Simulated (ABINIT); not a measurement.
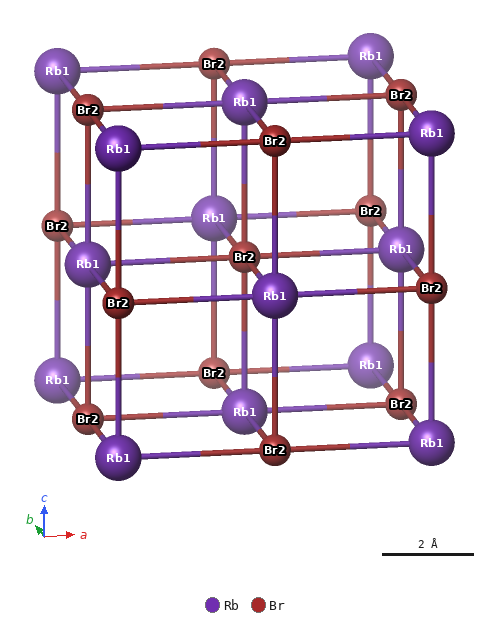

**Figure 1.** The structure as given in the input (ball-and-stick view of the cell 4 times as large as that of the calculation, set on its symmetry axes, seen slightly off an axis; atoms are numbered from 1 in the order of the input).

NMR shielding calculation, with input and output: RbBr (part 1 of 2)

- system: RbBr (Fm-3m, 2 atoms in the cell)
- method: Kohn-Sham DFT of a periodic cell, PBE, JTH PAW PBE v2.0, no spin polarisation (ABINIT 10.8.3)

The structure derives from an entry of the Crystallography Open Database.

### Input file
```
# Datasets
ndtset 2

# Pseudopotentials
pp_dirpath "./"
pseudos "Rb.GGA_PBE-JTH.xml, Br.GGA_PBE-JTH.xml"

# Structure
acell 3*1.0 Angstrom
rprim
     0.0000000000     3.5173061100     3.5173061100
     3.5173061100     0.0000000000     3.5173061100
     3.5173061100     3.5173061100     0.0000000000
ntypat 2
znucl 37 35
natom 2
typat 1 2
chkprim 0
chksymtnons 0
tolsym 1.0e-6
xred
            0.0            0.0            0.0
            1/2            1/2            1/2

# Plane-wave basis
ecut 435.382180 eV
pawecutdg 32.0
ecutsm 0.5

# k points
kptopt 3
ngkpt 4 4 4
nshiftk 4
shiftk
     0.5000000000     0.5000000000     0.5000000000
     0.5000000000     0.0000000000     0.0000000000
     0.0000000000     0.5000000000     0.0000000000
     0.0000000000     0.0000000000     0.5000000000
istwfk *1

# Exchange and correlation
ixc 11

# Bands and occupations
nband 8
occopt 1

# SCF cycle
nstep 80
diemac 6.0

# Output
prteig 0
prtebands 0
prtden 0
prtpot 0

# Orbital magnetism
nsym 1
symmorphi 0
usexcnhat 0
pawcpxocc 2
optforces 0
optstress 0

# Dataset 1: ground state with a unit dipole along x
nucdipmom1
  0.0 0.0 0.0
  1.0 0.0 0.0
tolvrs1 1.0e-11

# Dataset 2: k derivatives and orbital moment
nucdipmom2
  0.0 0.0 0.0
  1.0 0.0 0.0
getwfk2 1
iscf2 -3
rfddk2 1
rfdir2 1 1 1
nqpt2 1
qpt2 0.0 0.0 0.0
tolwfr2 1.0e-18
orbmag2 2
prtwf2 0
```

Launch command:
```bash
abinit run.abi > log 2>&1
```

### Output
```
.Version 10.8.3 of ABINIT
 DATASET    1 : space group P1 (#  1); Bravais aP (primitive triclinic)
================================================================================
 Values of the parameters that define the memory need for DATASET  1.
     intxc =       0    ionmov =       0      iscf =      17    lmnmax =      13
     lnmax =       5     mgfft =      36  mpssoang =       3    mqgrid =    3001
     natom =       2  nloc_mem =       2    nspden =       1   nspinor =       1
    nsppol =       1      nsym =       1    n1xccc =       1    ntypat =       2
    occopt =       1   xclevel =       2
       mpw =        1814          nfft =       46656          nkpt =         256
 PAW method is used; the additional fine FFT grid is defined by:
   mgfftf=        48    nfftf =    110592
================================================================================
================================================================================

 DATASET    2 : space group P1 (#  1); Bravais aP (primitive triclinic)
================================================================================
 Values of the parameters that define the memory need for DATASET  2 (RF).
     intxc =       0      iscf =      -3    lmnmax =      13     lnmax =       5
     mgfft =      36  mpssoang =       3    mqgrid =    3001     natom =       2
  nloc_mem =       2    nspden =       1   nspinor =       1    nsppol =       1
      nsym =       1    n1xccc =       1    ntypat =       2    occopt =       1
   xclevel =       2
      nfft =       46656          nkpt =         256
================================================================================
================================================================================

--------------------------------------------------------------------------------
------------- Echo of variables that govern the present computation ------------
--------------------------------------------------------------------------------
 -outvars: echo values of preprocessed input variables --------
            acell      1.8897261259E+00  1.8897261259E+00  1.8897261259E+00 Bohr
              amu      8.54678000E+01  7.99040000E+01
          chkprim           0
      chksymtnons           0
           diemac      6.00000000E+00
             ecut      1.60000000E+01 Hartree
           ecutsm      5.00000000E-01 Hartree
           getwfk1          0
           getwfk2          1
             iscf1         17
             iscf2         -3
              ixc          11
           jdtset        1    2
                       outvar_i_n : Printing only first  50 k-points.
           kptopt           3
         kptrlatt        4   -4    4     -4    4    4     -4   -4    4
          kptrlen      5.31739620E+01
            natom           2
            nband           8
           ndtset           2
            ngfft          36      36      36
          ngfftdg          48      48      48
             nkpt         256
             nqpt1          0
             nqpt2          1
            nstep          80
             nsym           1
           ntypat           2
        nucdipmom      0.0000000000E+00  0.0000000000E+00  0.0000000000E+00
                       1.0000000000E+00  0.0000000000E+00  0.0000000000E+00
        optdriver1          0
        optdriver2          1
        optforces           0
        optstress           0
           orbmag1          0
           orbmag2          2
        pawcpxocc           2
        pawecutdg      3.20000000E+01 Hartree
         pawxcdev           0
           prtden           0
        prtebands           0
           prteig           0
            prtwf1          1
            prtwf2          0
            rfddk1          0
            rfddk2          1
            rprim      0.0000000000E+00  3.5173061100E+00  3.5173061100E+00
                       3.5173061100E+00  0.0000000000E+00  3.5173061100E+00
                       3.5173061100E+00  3.5173061100E+00  0.0000000000E+00
           shiftk      5.00000000E-01  5.00000000E-01  5.00000000E-01
          spgroup           1
        symmorphi           0
           tolsym      1.00000000E-06
           tolvrs1     1.00000000E-11
           tolvrs2     0.00000000E+00
           tolwfr1     0.00000000E+00
           tolwfr2     1.00000000E-18
            typat      1  2
        usexcnhat           0
           useylm           1
                       outvars : Printing only first  50 k-points.
           xangst      0.0000000000E+00  0.0000000000E+00  0.0000000000E+00
                       3.5173061100E+00  3.5173061100E+00  3.5173061100E+00
            xcart      0.0000000000E+00  0.0000000000E+00  0.0000000000E+00
                       6.6467452489E+00  6.6467452489E+00  6.6467452489E+00
             xred      0.0000000000E+00  0.0000000000E+00  0.0000000000E+00
                       5.0000000000E-01  5.0000000000E-01  5.0000000000E-01
            znucl       37.00000   35.00000

================================================================================

 chkinp: Checking input parameters for consistency, jdtset=   1.

 chkinp: Checking input parameters for consistency, jdtset=   2.

================================================================================
== DATASET  1 ==================================================================

--- !DatasetInfo
iteration_state: {dtset: 1, }
dimensions: {natom: 2, nkpt: 256, mband: 8, nsppol: 1, nspinor: 1, nspden: 1, mpw: 1814, }
cutoff_energies: {ecut:  16.0, pawecutdg:  32.0, }
electrons: {nelect:   1.60000000E+01, charge:   0.00000000E+00, occopt:   1.00000000E+00, tsmear:   1.00000000E-02, }
meta: {optdriver: 0, ionmov: 0, optcell: 0, iscf: 17, paral_kgb: 0, }
...

 Exchange-correlation functional for the present dataset will be:
  GGA: Perdew-Burke-Ernzerhof functional - ixc=11
  J.P.Perdew, K.Burke, M.Ernzerhof, PRL 77, 3865 (1996)

 Real(R)+Recip(G) space primitive vectors, cartesian coordinates (Bohr,Bohr^-1):
 R(1)=  0.0000000  6.6467452  6.6467452  G(1)= -0.0752248  0.0752248  0.0752248
 R(2)=  6.6467452  0.0000000  6.6467452  G(2)=  0.0752248 -0.0752248  0.0752248
 R(3)=  6.6467452  6.6467452  0.0000000  G(3)=  0.0752248  0.0752248 -0.0752248
 Unit cell volume ucvol=  5.8729607E+02 bohr^3
 Angles (23,13,12)=  6.00000000E+01  6.00000000E+01  6.00000000E+01 degrees

 Coarse grid specifications (used for wave-functions):

 getcut: wavevector=  0.0000  0.0000  0.0000  ngfft=  36  36  36
         ecut(hartree)=     16.000   => boxcut(ratio)=   2.12693

 Fine grid specifications (used for densities):

 getcut: wavevector=  0.0000  0.0000  0.0000  ngfft=  48  48  48
         ecut(hartree)=     32.000   => boxcut(ratio)=   2.00529

--- Pseudopotential description ------------------------------------------------
- pspini: atom type   1  psp file is ./Rb.GGA_PBE-JTH.xml
 Pseudopotential format is: paw10
 basis_size (lnmax)=  5 (lmn_size= 13), orbitals=   0   0   1   1   2
 Spheres core radius: rc_sph= 2.31324876
 Shapefunction is BESSEL type: shapef(r,l)=aa(1,l)*jl(q(1,l)*r)+aa(2,l)*jl(q(2,l)*r)
 Radius for shape functions =  1.75956284
 Compensation charge density is not taken into account in XC energy/potential

- pspini: atom type   2  psp file is ./Br.GGA_PBE-JTH.xml
 Pseudopotential format is: paw10
 basis_size (lnmax)=  4 (lmn_size=  8), orbitals=   0   0   1   1
 Spheres core radius: rc_sph= 2.20918964
 Shapefunction is BESSEL type: shapef(r,l)=aa(1,l)*jl(q(1,l)*r)+aa(2,l)*jl(q(2,l)*r)
 Radius for shape functions =  2.00422552
 Compensation charge density is not taken into account in XC energy/potential

   1.27415870E+03                                ecore*ucvol(ha*bohr**3)
--------------------------------------------------------------------------------

================================================================================

--- !BeginCycle
iteration_state: {dtset: 1, }
solver: {iscf: 17, nstep: 80, nline: 4, wfoptalg: 10, }
tolerances: {tolvrs: 1.00E-11, }
...

     iter   Etot(hartree)      deltaE(h)  residm     nres2
 ETOT  1  -38.075745315182    -3.808E+01 7.511E-02 9.594E-01
 ETOT  2  -38.112152105238    -3.641E-02 1.424E-05 2.286E-01
 ETOT  3  -38.112055877811     9.623E-05 2.548E-07 7.401E-02
 ETOT  4  -38.112504745093    -4.489E-04 7.967E-07 4.832E-03
 ETOT  5  -38.112645866682    -1.411E-04 1.794E-07 1.641E-04
 ETOT  6  -38.112658230866    -1.236E-05 1.013E-08 8.533E-06
 ETOT  7  -38.112658540456    -3.096E-07 9.686E-10 1.965E-06
 ETOT  8  -38.112658572232    -3.178E-08 2.397E-11 1.901E-07
 ETOT  9  -38.112658573184    -9.521E-10 3.221E-12 1.368E-09
 ETOT 10  -38.112658573256    -7.164E-11 1.570E-13 8.463E-11
 ETOT 11  -38.112658573259    -2.814E-12 2.980E-15 2.618E-12

 At SCF step   11       nres2   =  2.62E-12 < tolvrs=  1.00E-11 =>converged.

--- !ResultsGS
iteration_state: {dtset: 1, }
comment   : Summary of ground state results
lattice_vectors:
- [  0.0000000,   6.6467452,   6.6467452, ]
- [  6.6467452,   0.0000000,   6.6467452, ]
- [  6.6467452,   6.6467452,   0.0000000, ]
lattice_lengths: [   9.39992,    9.39992,    9.39992, ]
lattice_angles: [ 60.000,  60.000,  60.000, ] # degrees, (23, 13, 12)
lattice_volume:   5.8729607E+02
convergence: {deltae: -2.814E-12, res2:  2.618E-12, residm:  2.980E-15, diffor:  0.000E+00, }
etotal    :  -3.81126586E+01
entropy   :   0.00000000E+00
fermie    :  -1.08895355E-01
cartesian_stress_tensor: null
pressure_GPa: null
xred      :
- [  0.0000E+00,   0.0000E+00,   0.0000E+00, Rb]
- [  5.0000E-01,   5.0000E-01,   5.0000E-01, Br]
cartesian_forces: null
force_length_stats: {min: null, max: null, mean: null, }
...

 Integrated electronic density in atomic spheres:
 ------------------------------------------------
 Atom  Sphere_radius  Integrated_density
    1        2.31325          6.90924858
    2        2.20919          4.97832586

================================================================================

 ----iterations are completed or convergence reached----

 Mean square residual over all n,k,spin=   11.049E-16; max=  29.795E-16
 reduced coordinates (array xred) for    2 atoms
       0.000000000000      0.000000000000      0.000000000000
       0.500000000000      0.500000000000      0.500000000000
 rms dE/dt=  0.0000E+00; max dE/dt=  0.0000E+00; dE/dt below (all hartree)
    1       0.000000000000      0.000000000000      0.000000000000
    2       0.000000000000      0.000000000000      0.000000000000
```

Time and hardware: the ABINIT run behind this (2 atoms in its input) took 20 min of wall time on one thread of Arm Neoverse V2. The host was shared with other jobs, which can slow a run.
